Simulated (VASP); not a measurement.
# What spin-orbit coupling changes in LaN, part 2 of 4

What does spin-orbit coupling change in LaN, and what does it cost? All runs use r2SCAN. The start is a computed cell from the Materials Project.

VASP 6.6.1, plane waves and PAW; the level of theory is named at each step.

So far. Step 2 (Reference run): The pressure is -0.08 GPa and the largest force 0.021 eV/Å. Step 3 (Band structure (r2SCAN)): The path finds the gap of the mesh within 0.02 eV, so the mesh comes close to both band edges.

## Step 4: Bands along the symmetry lines (r2SCAN + SOC)

This step: r2SCAN, spin-orbit coupling; plane waves and PAW (La, N) (VASP 6.6.1).

Levels along the symmetry lines show where the bands peak and cross; KPOINTS_OPT computes them in the converged potential. Spin-orbit coupling needs spinors and the noncollinear program, where each band holds one electron.

Contents of INCAR:

```
SYSTEM = LaN
PREC = Accurate
ENCUT = 520
EDIFF = 1E-06
NELM = 100
ISMEAR = -1
SIGMA = 0.05
LREAL = .FALSE.
ALGO = Normal
METAGGA = R2SCAN
LASPH = .TRUE.
LNONCOLLINEAR = .TRUE.
MAGMOM = 0 0 0 0 0 0 0 0 0 0 0 0
NBANDS = 44
GGA_COMPAT = .FALSE.
LSORBIT = .TRUE.
LMAXMIX = 6
LORBIT = 11
LWAVE = .FALSE.
LCHARG = .FALSE.
KPAR = 4
```

Contents of POSCAR:

```
LaN
1.0
    4.1362225310      0.0000000000      0.0000000000
   -2.0681112655      3.5820737876      0.0000000000
    0.0000000000      0.0000000000      5.9225931000
La N
2 2
Direct
    0.3333333300      0.6666666700      0.9975476600
    0.6666666700      0.3333333300      0.4975476600
    0.3333333300      0.6666666700      0.4124523400
    0.6666666700      0.3333333300      0.9124523400
```

Contents of KPOINTS:

```
Automatic mesh
0
Gamma
6 6 4
0 0 0
```

Contents of KPOINTS_OPT:

```
Line mode
16
Line-mode
Reciprocal
  0.00000000   0.00000000   0.00000000 GAMMA
  0.50000000   0.00000000   0.00000000 M

  0.50000000   0.00000000   0.00000000 M
  0.33333333   0.33333333   0.00000000 K

  0.33333333   0.33333333   0.00000000 K
  0.00000000   0.00000000   0.00000000 GAMMA

  0.00000000   0.00000000   0.00000000 GAMMA
  0.00000000   0.00000000   0.50000000 A

  0.00000000   0.00000000   0.50000000 A
  0.50000000   0.00000000   0.50000000 L

  0.50000000   0.00000000   0.50000000 L
  0.33333333   0.33333333   0.50000000 H

  0.33333333   0.33333333   0.50000000 H
  0.00000000   0.00000000   0.50000000 A

  0.50000000   0.00000000   0.50000000 L
  0.50000000   0.00000000   0.00000000 M

  0.33333333   0.33333333   0.00000000 K
  0.33333333   0.33333333   0.50000000 H
```

The projector-augmented-wave data sets are La and N (PBE family, release 64).

On the command line:

```
$ mpirun -np 4 vasp_ncl
```

Output:

```text
[... set-up lines as in an earlier step ...]
 entering main loop
       N       E                     dE             d eps       ncg     rms          rms(c)
DAV:   1     0.395202997892E+03    0.39520E+03   -0.11429E+04  2480   0.212E+03
DAV:   2     0.518554092188E+02   -0.34335E+03   -0.32810E+03  3520   0.412E+02
DAV:   3    -0.699745171851E+02   -0.12183E+03   -0.11638E+03  4160   0.254E+02
DAV:   4    -0.986207723905E+02   -0.28646E+02   -0.27081E+02  4636   0.129E+02
DAV:   5    -0.101278257249E+03   -0.26575E+01   -0.26336E+01  4800   0.521E+01    0.140E+01
DAV:   6    -0.837037291036E+02    0.17575E+02   -0.36589E+01  4280   0.444E+01    0.539E+00
DAV:   7    -0.845069153146E+02   -0.80319E+00   -0.44239E+00  4384   0.255E+01    0.386E+00
DAV:   8    -0.845604254075E+02   -0.53510E-01   -0.10369E+00  4512   0.981E+00    0.139E+00
DAV:   9    -0.845345359626E+02    0.25889E-01   -0.31789E-01  4544   0.420E+00    0.467E-01
DAV:  10    -0.845359065352E+02   -0.13706E-02   -0.24518E-02  4496   0.198E+00    0.239E-01
DAV:  11    -0.845373495624E+02   -0.14430E-02   -0.60510E-03  4616   0.651E-01    0.197E-01
DAV:  12    -0.845366691833E+02    0.68038E-03   -0.65988E-03  4592   0.594E-01    0.397E-02
DAV:  13    -0.845367241733E+02   -0.54990E-04   -0.56678E-04  4392   0.286E-01    0.209E-02
DAV:  14    -0.845367389426E+02   -0.14769E-04   -0.96107E-05  4872   0.101E-01    0.137E-02
DAV:  15    -0.845367366931E+02    0.22496E-05   -0.18886E-05  4560   0.435E-02    0.425E-03
DAV:  16    -0.845367367127E+02   -0.19599E-07   -0.87365E-06  3848   0.253E-02
   1 F= -.84536737E+02 E0= -.84536737E+02  d E =-.160544E-07  mag=    -0.0000    -0.0000    -0.0000
 Start KPOINTS_OPT (optional k-point list driver)
k-point batch [1-28\144]
       N       E                     dE             ncg
DAV:   1     0.813437237249E+04   -0.90450E+04     2464
DAV:   2    -0.154342046397E+04   -0.96778E+04     3552
DAV:   3    -0.434004968024E+04   -0.27966E+04     3792
DAV:   4    -0.494582323749E+04   -0.60577E+03     4652
DAV:   5    -0.502744807738E+04   -0.81625E+02     4824
DAV:   6    -0.503663379634E+04   -0.91857E+01     4904
DAV:   7    -0.503811130039E+04   -0.14775E+01     4920
DAV:   8    -0.503841459562E+04   -0.30330E+00     4904
DAV:   9    -0.503849485973E+04   -0.80264E-01     4920
DAV:  10    -0.503851697972E+04   -0.22120E-01     4904
DAV:  11    -0.503852335709E+04   -0.63774E-02     4920
DAV:  12    -0.505961821643E+04   -0.21095E+02     4720
DAV:  13    -0.503693600266E+04    0.22682E+02     3144
DAV:  14    -0.503848182128E+04   -0.15458E+01     2920
DAV:  15    -0.503851963856E+04   -0.37817E-01     2912
DAV:  16    -0.503852533777E+04   -0.56992E-02     2928
DAV:  17    -0.503852568430E+04   -0.34654E-03     2784
DAV:  18    -0.503852575969E+04   -0.75391E-04     2232
DAV:  19    -0.503852576755E+04   -0.78593E-05     2024
DAV:  20    -0.503852576862E+04   -0.10651E-05     1976
DAV:  21    -0.503852576892E+04   -0.30906E-06     1928
[...]
k-point batch [141-144\144]
       N       E                     dE             ncg
DAV:   1     0.246336023026E+05   -0.30792E+04      352
DAV:   2     0.233414454236E+05   -0.12922E+04      480
DAV:   3     0.228824133613E+05   -0.45903E+03      592
DAV:   4     0.227965033496E+05   -0.85910E+02      640
DAV:   5     0.227882955171E+05   -0.82078E+01      680
DAV:   6     0.227872057796E+05   -0.10897E+01      704
DAV:   7     0.227870203028E+05   -0.18548E+00      696
DAV:   8     0.227869746467E+05   -0.45656E-01      704
DAV:   9     0.227869622973E+05   -0.12349E-01      696
DAV:  10     0.227869588747E+05   -0.34226E-02      704
DAV:  11     0.227869578937E+05   -0.98105E-03      696
DAV:  12     0.227869576318E+05   -0.26187E-03      608
DAV:  13     0.227869575601E+05   -0.71712E-04      432
DAV:  14     0.227869575409E+05   -0.19182E-04      416
DAV:  15     0.227869575358E+05   -0.50660E-05      416
DAV:  16     0.227869575344E+05   -0.13986E-05      416
DAV:  17     0.227869575341E+05   -0.33864E-06      392
```

The job ended after 14 min (4 MPI ranks of Intel Xeon 6975P-C (Granite Rapids), shared host; peak memory 2.5 GiB).

Parts of OUTCAR (step 4):

```text
 Found     28 irreducible k-points:

   k-points           NKPTS =     28   k-points in BZ     NKDIM =     28   number of bands    NBANDS=     44

   NELECT =      32.0000    total number of electrons

 E-fermi :   7.0496

 k-point     1 :       0.0000    0.0000    0.0000
  band No.  band energies     occupation
    ...
     28       4.5487      1.00000
     29       4.7226      1.00000
     30       4.7226      1.00000
     31       5.8042      1.00000
     32       5.8042      1.00000
     33       7.7562      0.00000
     34       7.7562      0.00000
     35       9.4697      0.00000
     36       9.4697      0.00000
     37       9.4735      0.00000
    ...

 k-point     2 :       0.1667    0.0000    0.0000
  band No.  band energies     occupation
    ...
     28       4.8258      1.00000
     29       4.8418      1.00000
     30       4.8435      1.00000
     31       5.6601      1.00000
     32       5.7381      1.00000
     33       8.3410      0.00000
     34       8.3439      0.00000
     35       8.9247      0.00000
     36       8.9513      0.00000
     37       9.2865      0.00000
    ...

  Total       -0.0752383     -0.0752383     -0.1253007      0.0000000      0.0000000      0.0000000
  in kB       -1.3737227     -1.3737227     -2.2877769      0.0000000      0.0000000      0.0000000
  external PRESSURE =      -1.6784074 kB  Pullay stress =       0.0000000 kB

 POSITION                                       TOTAL-FORCE (eV/Angst)
 -----------------------------------------------------------------------------------
     -0.00000      2.38805      5.90807         0.000000      0.000000     -0.017643
      2.06811      1.19402      2.94677        -0.000000     -0.000000     -0.017643
     -0.00000      2.38805      2.44279        -0.000000     -0.000000      0.017643
      2.06811      1.19402      5.40408         0.000000      0.000000      0.017643
 -----------------------------------------------------------------------------------
    total drift:                               -0.000031      0.000018      0.004398

  FREE ENERGIE OF THE ION-ELECTRON SYSTEM (eV)
  ---------------------------------------------------
  free  energy   TOTEN  =       -84.5367367127 eV

  energy  without entropy=      -84.5367366966  energy(sigma->0) =      -84.53673670

 Spin-Orbit-Coupling matrix elements
 Ion:    1  E_soc:     -0.5556210
 Ion:    2  E_soc:     -0.5556210
 Ion:    3  E_soc:     -0.0002138
 Ion:    4  E_soc:     -0.0002138

 total charge
# of ion       s       p       d       f       tot
--------------------------------------------------
    1        2.005   5.684   0.764   0.180   8.632
    2        2.005   5.684   0.764   0.180   8.632
    3        1.274   2.390   0.000   0.000   3.664
    4        1.274   2.390   0.000   0.000   3.664
--------------------------------------------------
tot          6.558  16.147   1.528   0.360  24.593

 magnetization (x)
# of ion       s       p       d       f       tot
--------------------------------------------------
    1       -0.000  -0.000  -0.000  -0.000  -0.000
    2        0.000  -0.000   0.000   0.000   0.000
    3        0.000   0.000   0.000   0.000   0.000
    4       -0.000  -0.000   0.000   0.000  -0.000
--------------------------------------------------
tot         -0.000  -0.000   0.000   0.000  -0.000

 magnetization (y)
# of ion       s       p       d       f       tot
--------------------------------------------------
    1        0.000   0.000   0.000   0.000   0.000
    2        0.000   0.000   0.000   0.000   0.000
    3        0.000   0.000   0.000   0.000   0.000
    4       -0.000  -0.000   0.000   0.000  -0.000
--------------------------------------------------
tot          0.000  -0.000   0.000   0.000  -0.000

 magnetization (z)
# of ion       s       p       d       f       tot
--------------------------------------------------
    1        0.000  -0.000   0.000  -0.000  -0.000
    2        0.000   0.000   0.000  -0.000   0.000
    3        0.000  -0.000   0.000   0.000  -0.000
    4        0.000   0.000   0.000   0.000   0.000
--------------------------------------------------
tot          0.000  -0.000   0.000  -0.000   0.000

[... 7 parts as in an earlier step ...]

[... 6 further parts left out ...]
```

Numbers from this step:

```
SCF cycles                        : 16
bands                             : 44
irreducible k-points              : 28
free energy (TOTEN)               : -84.5367 eV
Fermi energy                      : 7.050 eV
pressure                          : -0.1678 GPa
least gap on mesh and path        : 1.453 eV
least direct gap on mesh and path : 1.816 eV
valence top at k                  : 0.3444, 0.3111, 0
```

On-site spin-orbit energy by atom:

| atom | on-site spin-orbit energy (eV) |
| --- | --- |
| La1 | -0.556 |
| La2 | -0.556 |
| N3 | 0.000 |
| N4 | 0.000 |

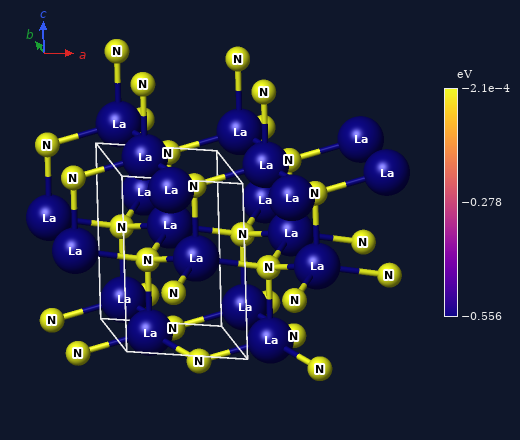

Atoms coloured by on-site spin-orbit energy. 2×2×1 cells are drawn. Some periodic images of atoms are drawn too.

Electronic bands along the path, in eV, zero at the valence-band top; v1 is the highest filled band, c1 the lowest empty one:

| point | v4 | v3 | v2 | v1 | c1 | c2 | c3 | c4 |
| --- | --- | --- | --- | --- | --- | --- | --- | --- |
| Γ | -1.58 | -1.58 | -0.50 | -0.50 | 1.45 | 1.45 | 3.17 | 3.17 |
| M | -0.69 | -0.69 | -0.31 | -0.31 | 1.94 | 1.94 | 2.68 | 2.68 |
| K | -1.13 | -1.08 | 0.00 | 0.00 | 1.81 | 1.81 | 2.55 | 2.55 |
| Γ | -1.58 | -1.58 | -0.50 | -0.50 | 1.45 | 1.45 | 3.17 | 3.17 |
| A | -1.95 | -1.95 | -1.95 | -1.95 | 2.66 | 2.66 | 2.66 | 2.66 |
| L | -0.89 | -0.89 | -0.89 | -0.89 | 2.72 | 2.72 | 2.72 | 2.72 |
| H | -0.94 | -0.94 | -0.73 | -0.73 | 2.23 | 2.23 | 2.31 | 2.31 |
| A | -1.95 | -1.95 | -1.95 | -1.95 | 2.66 | 2.66 | 2.66 | 2.66 |
| jump to L | -0.89 | -0.89 | -0.89 | -0.89 | 2.72 | 2.72 | 2.72 | 2.72 |
| M | -0.69 | -0.69 | -0.31 | -0.31 | 1.94 | 1.94 | 2.68 | 2.68 |
| jump to K | -1.13 | -1.08 | 0.00 | 0.00 | 1.81 | 1.81 | 2.55 | 2.55 |
| H | -0.94 | -0.94 | -0.73 | -0.73 | 2.23 | 2.23 | 2.31 | 2.31 |

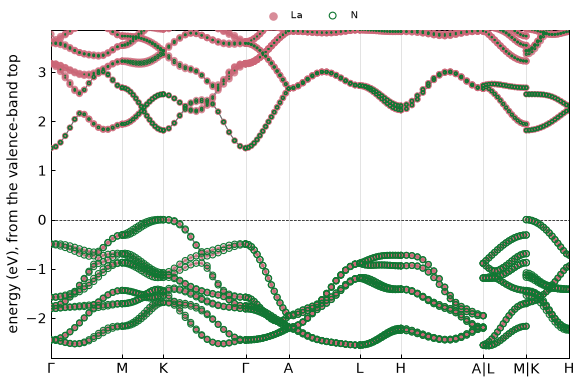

Electronic bands along the path; dots are coloured as in the legend, and their area grows with the weight.

The gap is 1.45 eV, indirect. Spin-orbit coupling moves it by -0.01 eV. The run took 7.1 times the core time, with 44 spinor bands against 30.

## Step 5: Density of states (r2SCAN)

This step: r2SCAN; plane waves and PAW (La, N) (VASP 6.6.1).

Here the states are counted by energy and projected on the atoms.

Contents of INCAR:

```
SYSTEM = LaN
PREC = Accurate
ENCUT = 520
EDIFF = 1E-06
NELM = 100
ISMEAR = -5
SIGMA = 0.05
LREAL = .FALSE.
ALGO = Normal
METAGGA = R2SCAN
LASPH = .TRUE.
NBANDS = 30
LORBIT = 11
LWAVE = .FALSE.
LCHARG = .FALSE.
KPAR = 4
NEDOS = 2001
```

POSCAR is that of step 4.

KPOINTS is that of step 4.

On the command line:

```
$ mpirun -np 4 vasp_std
```

Output:

```text
[... set-up lines as in an earlier step ...]
 entering main loop
       N       E                     dE             d eps       ncg     rms          rms(c)
DAV:   1     0.332636171872E+03    0.33264E+03   -0.11785E+04  1276   0.160E+03
DAV:   2    -0.174473328403E+02   -0.35008E+03   -0.31297E+03  1636   0.282E+02
DAV:   3    -0.951239975535E+02   -0.77677E+02   -0.73805E+02  1832   0.171E+02
DAV:   4    -0.100598232504E+03   -0.54742E+01   -0.54163E+01  2286   0.439E+01
[... 1 cycle as in an earlier step ...]
DAV:   6    -0.833941955554E+02    0.17662E+02   -0.38184E+01  2208   0.285E+01    0.555E+00
DAV:   7    -0.839639057591E+02   -0.56971E+00   -0.24790E+00  2010   0.120E+01    0.381E+00
DAV:   8    -0.840426425420E+02   -0.78737E-01   -0.13847E+00  2512   0.759E+00    0.163E+00
DAV:   9    -0.839835189543E+02    0.59124E-01   -0.52727E-01  2312   0.333E+00    0.461E-01
DAV:  10    -0.839886996889E+02   -0.51807E-02   -0.65481E-02  2184   0.128E+00    0.445E-01
DAV:  11    -0.839834889695E+02    0.52107E-02   -0.20665E-02  2400   0.881E-01    0.100E-01
DAV:  12    -0.839839472931E+02   -0.45832E-03   -0.70886E-03  2120   0.368E-01    0.116E-01
DAV:  13    -0.839837258545E+02    0.22144E-03   -0.13394E-03  2342   0.223E-01    0.350E-02
DAV:  14    -0.839837188997E+02    0.69548E-05   -0.11770E-04  2344   0.573E-02    0.957E-03
DAV:  15    -0.839837189280E+02   -0.28330E-07   -0.81751E-06  2316   0.156E-02
   1 F= -.83983719E+02 E0= -.83983719E+02  d E =0.000000E+00
```

The job ended after 34 s (4 MPI ranks; peak memory 0.98 GiB; 1.9 min of CPU time).

OUTCAR, selected parts (step 5):

```text
   NELECT =      32.0000    total number of electrons

 E-fermi :   6.2913

  Total       -0.0245694     -0.0245694     -0.1045493      0.0000000      0.0000000      0.0000000
  in kB       -0.4485959     -0.4485959     -1.9088921      0.0000000      0.0000000      0.0000000
  external PRESSURE =      -0.9353613 kB  Pullay stress =       0.0000000 kB

 POSITION                                       TOTAL-FORCE (eV/Angst)
 -----------------------------------------------------------------------------------
     -0.00000      2.38805      5.90807         0.000000      0.000000     -0.021263
      2.06811      1.19402      2.94677        -0.000000      0.000000     -0.021263
     -0.00000      2.38805      2.44279         0.000000     -0.000000      0.021263
      2.06811      1.19402      5.40408        -0.000000      0.000000      0.021263
 -----------------------------------------------------------------------------------
    total drift:                               -0.000031      0.000018      0.003324

  FREE ENERGIE OF THE ION-ELECTRON SYSTEM (eV)
  ---------------------------------------------------
  free  energy   TOTEN  =       -83.9837189280 eV

  energy  without entropy=      -83.9837189280  energy(sigma->0) =      -83.98371893

[... 17 parts as in an earlier step ...]

[... 1 further part left out ...]
```

This step gave:

* SCF cycles: 15
* bands: 30
* irreducible k-points: 21
* free energy (TOTEN): -83.9837 eV
* Fermi energy: 6.291 eV
* pressure: -0.09354 GPa
* valence top at k: 0.3333, 0.3333, 0
* gap on the k-mesh: 1.466 eV

The density of states has structure finer than the step of the table below, so its rows give means over 1 eV, whole bins alone (the curve runs from -12.0 to 4.12 eV). Peaks (eV: height): total -11.2: 8.20, -2.5: 8.25, -1.5: 9.40, 2.6: 6.43; N p -2.5: 2.78, -1.5: 3.76, -1.2: 3.03, 2.6: 0.599; La p -11.1: 2.31, -1.1: 0.344; N s -11.2: 3.95.

States under -12.0 eV and over 4.1 eV are left out. Table of density of states by energy, zero at the valence-band top; means over each step; values in states/eV/cell:

| energy (eV) | total | La f | N p | La p | N s |
| --- | --- | --- | --- | --- | --- |
| -11 | 2.92 | 0.0170 | 0.00438 | 0.815 | 1.41 |
| -10 | 0 | 0 | 0 | 0 | 0 |
| -9 | 0 | 0 | 0 | 0 | 0 |
| -8 | 0 | 0 | 0 | 0 | 0 |
| -7 | 0 | 0 | 0 | 0 | 0 |
| -6 | 0 | 0 | 0 | 0 | 0 |
| -5 | 0 | 0 | 0 | 0 | 0 |
| -4 | 0 | 0 | 0 | 0 | 0 |
| -3 | 0.205 | 0.00325 | 0.0692 | 0.00205 | 2.7e-4 |
| -2 | 6.10 | 0.146 | 2.24 | 0.122 | 0.00507 |
| -1 | 5.23 | 0.170 | 2.18 | 0.249 | 0.00530 |
| 0 | 0.477 | 0.0113 | 0.212 | 0.0425 | 2.0e-4 |
| 1 | 7.1e-5 | 0 | 0 | 0 | 0 |
| 2 | 1.49 | 0.223 | 0.111 | 0.0212 | 0.00894 |
| 3 | 3.65 | 0.952 | 0.234 | 0.0522 | 0.0145 |

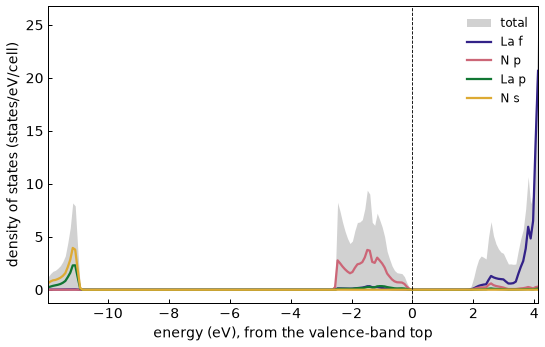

Density of states against energy.

The gap on this mesh is 1.47 eV. In the top eV of the valence band the largest shares in the PAW spheres are N p 43 % and La p 7 %. The rest lies in smaller channels or between the spheres.

[end of part 2 of 4]

[Lines on the potential files, build, host, timing and source positions are cut from VASP's logs without a mark.]

[Logs are printed without paths, hosts, clocks, repeated set-up lines and the standing remarks that a program may print on its own settings, such as how far it seeks lower states.]

[Hosts, paths, dates, database ids (printed as entryN), source tags and the programs' standing remarks are cut or masked in the printed files.]

[A measured line is paired with the nearest computed mode of its activity, which favours agreement.]

[In band tables of VASP the shares of atoms and orbitals are scaled to a sum of 1 inside the atoms' spheres.]
